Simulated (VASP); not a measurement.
# Which axis? Three views of La₂O₃

La₂O₃ in the trigonal space group P3̄m1, a = 3.919 Å and c = 6.099 Å. This is the relaxed structure, by PBE with D3(BJ) dispersion in VASP.

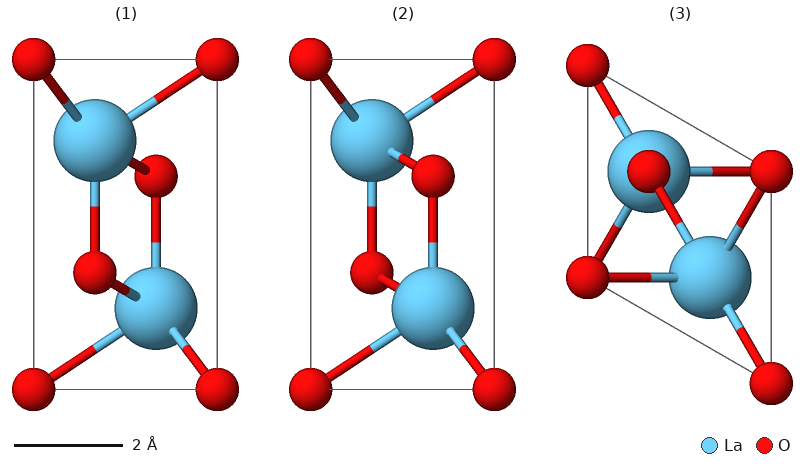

## Read from the plot

1. Which panel looks down c?

## Answers

1. Panel (3). Down c the outline of a hexagonal cell is a rhombus with angles of 60° and 120°, 3.92 Å on a side. The other two show rectangles of 3.39 by 6.10 Å, since a and b make an angle of 120° and so one of them is seen foreshortened.

Atoms that lie behind one another merge in such a view: the 12 balls drawn show at 8 places down a, 8 places down b and 6 places down c.

Cost of the run (VASP, cell relaxation, PBE+D3(BJ), La2O3, 5 atoms, k-mesh 8×8×5, cutoff 520 eV): 80 s of wall time on 4 MPI ranks of AMD EPYC 7R43 (Zen 3), shared host.
